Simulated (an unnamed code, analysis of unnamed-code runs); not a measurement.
## Can an added hole hop between O atoms in Li5SbO5 (C2/m)?

Question: does an added hole stay on the O atom where it is started in Li5SbO5 (C2/m), and if so, how high is the barrier for a hop to another O site nearby? Model: a cell of 88 host atoms.

Calculated with the unnamed code; plane-wave PAW DFT, PBEsol+U; relaxation of all atoms of a supercell at fixed charge in a uniform background; PAW set soft_1.

### Step 1. Set-up

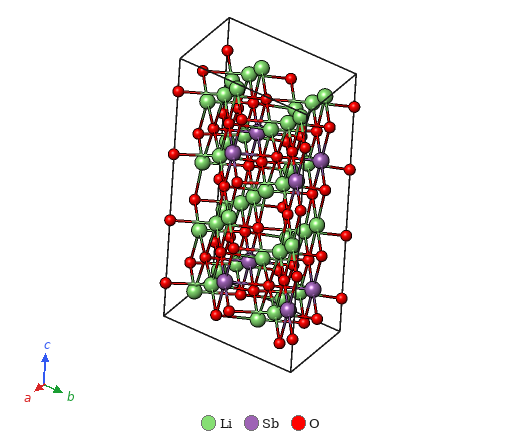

The starting structure, seen slightly off an axis (lithium green, antimony purple, oxygen red). Some periodic images of atoms are drawn too.

The cell holds 88 atoms: 40 Li, 8 Sb and 40 O. Cell: a = 10.475 Å, b = 10.475 Å, c = 11.598 Å, α = 107.4°, β = 107.4°, γ = 45.2°. It derives from Li5SbO5 (space group C2/m). Nearest the centre at fractional (0.576, 0.576, 0.286): Li67 at 1.25 Å, Li68 at 1.39 Å, O73 at 1.49 Å, O76 at 1.49 Å, Li25 at 2.57 Å, Li47 at 2.57 Å, Li49 at 2.58 Å, Li27 at 2.58 Å.

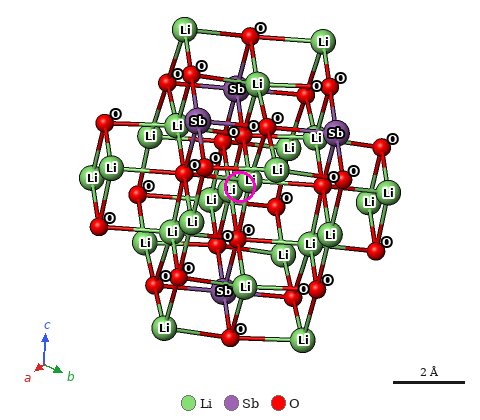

The atoms within 5 Å of the centre. A ring marks the centre wherever it is empty.

Hubbard terms: O p 7.0 eV. They were chosen, not fitted, to curb self-interaction in the shells named, the trial site's among them. The two sites are O73 and O76. The cell's shortest repeat is 8.1 Å.

### Step 2. The cell without the carrier

The neutral cell is relaxed first, from small random displacements, so that bond lengths and moments with the carrier can be set beside those of a relaxed cell without it.

neutral.relax/input.yaml

```yaml
crystal:
  lattice:
    - [9.66988328, -4.02806363, -0.00432597]
    - [9.66988328, 4.02806363, -0.00432597]
    - [-3.76088985, 0.0, 10.97124314]
  atoms:
    - { symbol: Li, position: [0.144155, 0.144155, 0.328552] }
    - { symbol: Li, position: [0.0, 0.0, 0.25] }
    - { symbol: Li, position: [0.344286, 0.344286, 0.430021] }
    - { symbol: Li, position: [0.155714, 0.155714, 0.069979] }
    - { symbol: Li, position: [0.355845, 0.355845, 0.171448] }
    - { symbol: Sb, position: [0.0, 0.0, 0.0] }
    - { symbol: O, position: [0.072526, 0.072526, 0.412908] }
    - { symbol: O, position: [0.25, 0.25, 0.0] }
    - { symbol: O, position: [0.421046, 0.421046, 0.340732] }
    - { symbol: O, position: [0.078954, 0.078954, 0.159268] }
    - { symbol: O, position: [0.427474, 0.427474, 0.087092] }
    - { symbol: Li, position: [0.144155, 0.144155, 0.828552] }
    - { symbol: Li, position: [0.0, 0.0, 0.75] }
    - { symbol: Li, position: [0.344286, 0.344286, 0.930021] }
    - { symbol: Li, position: [0.155714, 0.155714, 0.569979] }
    - { symbol: Li, position: [0.355845, 0.355845, 0.671448] }
    - { symbol: Sb, position: [0.0, 0.0, 0.5] }
    - { symbol: O, position: [0.072526, 0.072526, 0.912908] }
    - { symbol: O, position: [0.25, 0.25, 0.5] }
    - { symbol: O, position: [0.421046, 0.421046, 0.840732] }
    - { symbol: O, position: [0.078954, 0.078954, 0.659268] }
    - { symbol: O, position: [0.427474, 0.427474, 0.587092] }
    - { symbol: Li, position: [0.144155, 0.644155, 0.328552] }
    - { symbol: Li, position: [0.0, 0.5, 0.25] }
    - { symbol: Li, position: [0.344286, 0.844286, 0.430021] }
    - { symbol: Li, position: [0.155714, 0.655714, 0.069979] }
    - { symbol: Li, position: [0.355845, 0.855845, 0.171448] }
    - { symbol: Sb, position: [0.0, 0.5, 0.0] }
    - { symbol: O, position: [0.072526, 0.572526, 0.412908] }
    - { symbol: O, position: [0.25, 0.75, 0.0] }
    - { symbol: O, position: [0.421046, 0.921046, 0.340732] }
    - { symbol: O, position: [0.078954, 0.578954, 0.159268] }
    - { symbol: O, position: [0.427474, 0.927474, 0.087092] }
    - { symbol: Li, position: [0.144155, 0.644155, 0.828552] }
    - { symbol: Li, position: [0.0, 0.5, 0.75] }
    - { symbol: Li, position: [0.344286, 0.844286, 0.930021] }
    - { symbol: Li, position: [0.155714, 0.655714, 0.569979] }
    - { symbol: Li, position: [0.355845, 0.855845, 0.671448] }
    - { symbol: Sb, position: [0.0, 0.5, 0.5] }
    - { symbol: O, position: [0.072526, 0.572526, 0.912908] }
    - { symbol: O, position: [0.25, 0.75, 0.5] }
    - { symbol: O, position: [0.421046, 0.921046, 0.840732] }
    - { symbol: O, position: [0.078954, 0.578954, 0.659268] }
    - { symbol: O, position: [0.427474, 0.927474, 0.587092] }
    - { symbol: Li, position: [0.644155, 0.144155, 0.328552] }
    - { symbol: Li, position: [0.5, 0.0, 0.25] }
    - { symbol: Li, position: [0.844286, 0.344286, 0.430021] }
    - { symbol: Li, position: [0.655714, 0.155714, 0.069979] }
    - { symbol: Li, position: [0.855845, 0.355845, 0.171448] }
    - { symbol: Sb, position: [0.5, 0.0, 0.0] }
    - { symbol: O, position: [0.572526, 0.072526, 0.412908] }
    - { symbol: O, position: [0.75, 0.25, 0.0] }
    - { symbol: O, position: [0.921046, 0.421046, 0.340732] }
    - { symbol: O, position: [0.578954, 0.078954, 0.159268] }
    - { symbol: O, position: [0.927474, 0.427474, 0.087092] }
    - { symbol: Li, position: [0.644155, 0.144155, 0.828552] }
    - { symbol: Li, position: [0.5, 0.0, 0.75] }
    - { symbol: Li, position: [0.844286, 0.344286, 0.930021] }
    - { symbol: Li, position: [0.655714, 0.155714, 0.569979] }
    - { symbol: Li, position: [0.855845, 0.355845, 0.671448] }
    - { symbol: Sb, position: [0.5, 0.0, 0.5] }
    - { symbol: O, position: [0.572526, 0.072526, 0.912908] }
    - { symbol: O, position: [0.75, 0.25, 0.5] }
    - { symbol: O, position: [0.921046, 0.421046, 0.840732] }
    - { symbol: O, position: [0.578954, 0.078954, 0.659268] }
    - { symbol: O, position: [0.927474, 0.427474, 0.587092] }
    - { symbol: Li, position: [0.644155, 0.644155, 0.328552] }
    - { symbol: Li, position: [0.5, 0.5, 0.25] }
    - { symbol: Li, position: [0.844286, 0.844286, 0.430021] }
    - { symbol: Li, position: [0.655714, 0.655714, 0.069979] }
    - { symbol: Li, position: [0.855845, 0.855845, 0.171448] }
    - { symbol: Sb, position: [0.5, 0.5, 0.0] }
    - { symbol: O, position: [0.572526, 0.572526, 0.412908] }
    - { symbol: O, position: [0.75, 0.75, 0.0] }
    - { symbol: O, position: [0.921046, 0.921046, 0.340732] }
    - { symbol: O, position: [0.578954, 0.578954, 0.159268] }
    - { symbol: O, position: [0.927474, 0.927474, 0.087092] }
    - { symbol: Li, position: [0.644155, 0.644155, 0.828552] }
    - { symbol: Li, position: [0.5, 0.5, 0.75] }
    - { symbol: Li, position: [0.844286, 0.844286, 0.930021] }
    - { symbol: Li, position: [0.655714, 0.655714, 0.569979] }
    - { symbol: Li, position: [0.855845, 0.855845, 0.671448] }
    - { symbol: Sb, position: [0.5, 0.5, 0.5] }
    - { symbol: O, position: [0.572526, 0.572526, 0.912908] }
    - { symbol: O, position: [0.75, 0.75, 0.5] }
    - { symbol: O, position: [0.921046, 0.921046, 0.840732] }
    - { symbol: O, position: [0.578954, 0.578954, 0.659268] }
    - { symbol: O, position: [0.927474, 0.927474, 0.587092] }
basis:
  ecutwfc: 420
  xc_grid: 2
hamiltonian:
  xc: pbesol
  hubbard:
    sites: [{ species: O, l: p, u_eff: 7.0 }]
    projectors: ortho-atomic
  pseudopotentials: { kind: paw, paw: { folder: soft_1 }, xc_functional: pbe }
kpoints:
  mp_grid: { grid: [1, 1, 1] }
scf:
  occupations: { method: fermi_dirac, width: 0.01 }
  max_iter: 120
  lower_state_search: "off"
output:
  forces: true
relax:
  f_tol: 0.02
  max_steps: 70
  random_displacement: { amplitude: 0.04, seed: 5163 }
checkpoint:
  write: "../neutral.relax.run"
  compress: false
  write_wavefunctions: true
  write_every: 100000
```

Run with:

```sh
$ dft run input.yaml --threads 8 --pin off --max-ram 18841MiB --backend cpu --events-out ev --progress --plain --runs-dir out
```

Numbers of over 12 decimals in the logs are rounded to 6 here.

Output:

```text
[... repeated set-up lines and file paths are left out, and long positions are rounded to six places ...]
Engine: dft, aarch64-unknown-linux-gnu
Pseudopotentials: kind: paw
Pseudopotential: Li, paw, valence charge 3, recommended cutoff 420 eV (normal), soft_1/Li.paw
Pseudopotential: Sb, paw, valence charge 15, recommended cutoff 420 eV (normal), soft_1/Sb.paw
Pseudopotential: O, paw, valence charge 6, recommended cutoff 420 eV (normal), soft_1/O.paw
Functional definition: PBEsol
  exchange = pbesol_x
  correlation = pbesol_c
Crystal: 88 atoms, lattice volume = 854.549 Å³
Basis set: ecut = 420 eV, 16727 PW (Γ), exchange–correlation on 144×144×160 points (8 copies of the dense FFT grid, shifted against one another)
Bands: 328, of which v1, the nominal top of the filled ones, is band 240 counted from 1 (239 counted from 0)
Symmetry: 1 space group operations
k-points: 1
Non-local potential: Li, projectors of the file, l = 0: 3, l = 1: 2, l = 2: 1
Non-local potential: Sb, projectors of the file, l = 0: 2, l = 1: 2, l = 2: 2, l = 3: 1
Non-local potential: O, projectors of the file, l = 0: 2, l = 1: 2, l = 2: 1
PAW form: soft (Blöchl's): semilocal exchange-correlation on the pseudo side does not see the compensation charge
PAW frozen core: Sb, regenerated for the run's functional, and the local potential with it (the file was generated under x = pbe(κ = 0.804, μ = 0.219515), c = pbe(β = 0.066725))
PAW frozen core: O, regenerated for the run's functional, and the local potential with it (the file was generated under x = pbe(κ = 0.804, μ = 0.219515), c = pbe(β = 0.066725))
[...]
[... 1 atom left out ...]
  atom  49  Li     0.00129213     0.00040293    -0.00067176
  [... 3 atoms left out ...]
  atom  53  O     -0.00139255    -0.00014806     0.00087173
  [... 13 atoms left out ...]
  atom  67  Li    -0.00025724     0.00001730    -0.00040678
  atom  68  Li    -0.00029806    -0.00081328    -0.00031026
  [... 4 atoms left out ...]
  atom  73  O      0.00281756    -0.00046851    -0.00170191
  [... 2 atoms left out ...]
  atom  76  O     -0.00019476    -0.00033123    -0.00014826
  [... 12 atoms left out ...]
  max |Σ_I F_I| component: 6.36e-5 eV/Å
--- Band table (eV) ---
  k-point 0: bands = ["-37.6843", "-37.6839", "-37.6837", "-37.6778", [... 320 left out ...] "17.3775", "17.3777", "17.3814", "17.4171"]
Occupation matrices written to <dir>
--- Relaxed structure (4 steps of the walk, 4 accepted, 0 SCFs on fresh bases) ---
  F+E_penalty+E_count = -81805.73042813 eV   max|allowed force component| = 2.818e-3 eV/Å
  atoms:
    - { symbol: Li, position: [0.139462, 0.140258, 0.325974] }
    - { symbol: Li, position: [-0.000319, 0.000136, 0.250226] }
[...]
- { symbol: Li, position: [0.345294, 0.846097, 0.432237] }
    [... 1 atom left out ...]
    - { symbol: Li, position: [0.359712, 0.860720, 0.174424] }
[...]
- { symbol: O, position: [0.421347, 0.922431, 0.344169] }
[...]
- { symbol: Li, position: [0.845297, 0.346076, 0.432075] }
    [... 1 atom left out ...]
    - { symbol: Li, position: [0.859662, 0.360420, 0.174172] }
[...]
- { symbol: O, position: [0.921622, 0.422149, 0.344086] }
    [... 13 atoms left out ...]
    - { symbol: Li, position: [0.639499, 0.640408, 0.326091] }
    - { symbol: Li, position: [0.499490, 0.500603, 0.250167] }
    [... 4 atoms left out ...]
    - { symbol: O, position: [0.570912, 0.571588, 0.414154] }
    [... 2 atoms left out ...]
    - { symbol: O, position: [0.577469, 0.578822, 0.156209] }
    [... 12 atoms left out ...]
[key lines of the parts left out:]
SCF converged after 6 iterations
Free energy (F): -81805.730428 eV
Fermi energy:    5.594366 eV
```

It took 16 s on 8 threads of Arm Neoverse V2, shared host; peak memory 1.3 GiB.

The largest displacement from an ideal site is 0.080 Å.

(Part 1 of 3 ends here.)

[Logs are printed without paths, hosts, clocks, repeated set-up lines and the standing remarks that a program may print on its own settings, such as how far it seeks lower states.]

[Hosts, paths, dates, database ids (printed as entryN), source tags and the programs' standing remarks are cut or masked in the printed files.]
